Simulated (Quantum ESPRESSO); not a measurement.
# ZrSiS seen along its three axes

ZrSiS (space group P4/nmm, No. 129), a = 3.496 Å and c = 7.984 Å. This is the relaxed structure, by LDA in Quantum ESPRESSO.

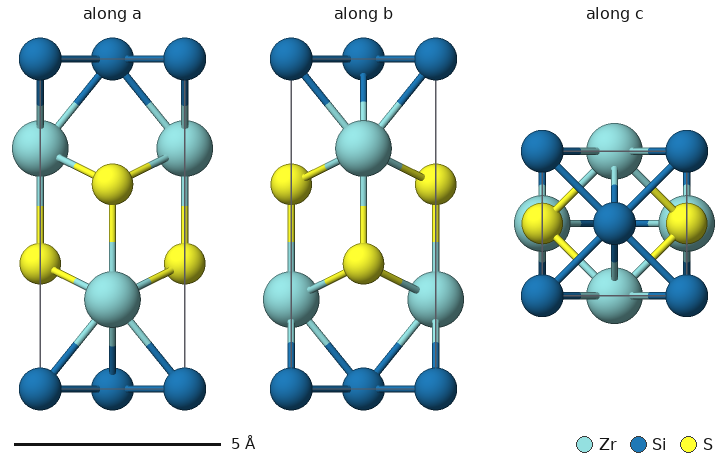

Down c the outline of the cell is a square, 3.50 Å on a side. The other two views show the cell's height c = 7.98 Å.

Atoms that lie behind one another merge in such a view: the 18 balls drawn show at 12 places down a, 12 places down b and 9 places down c.

Cost of the run (Quantum ESPRESSO's pw.x, cell relaxation, LDA, ZrSiS, 6 atoms, k-mesh 8×8×4, cutoff 612.3 eV): 5.8 min of wall time on 8 MPI ranks of AMD EPYC (Zen 3), shared host.

[This study's Quantum ESPRESSO runs used version 7.5.]
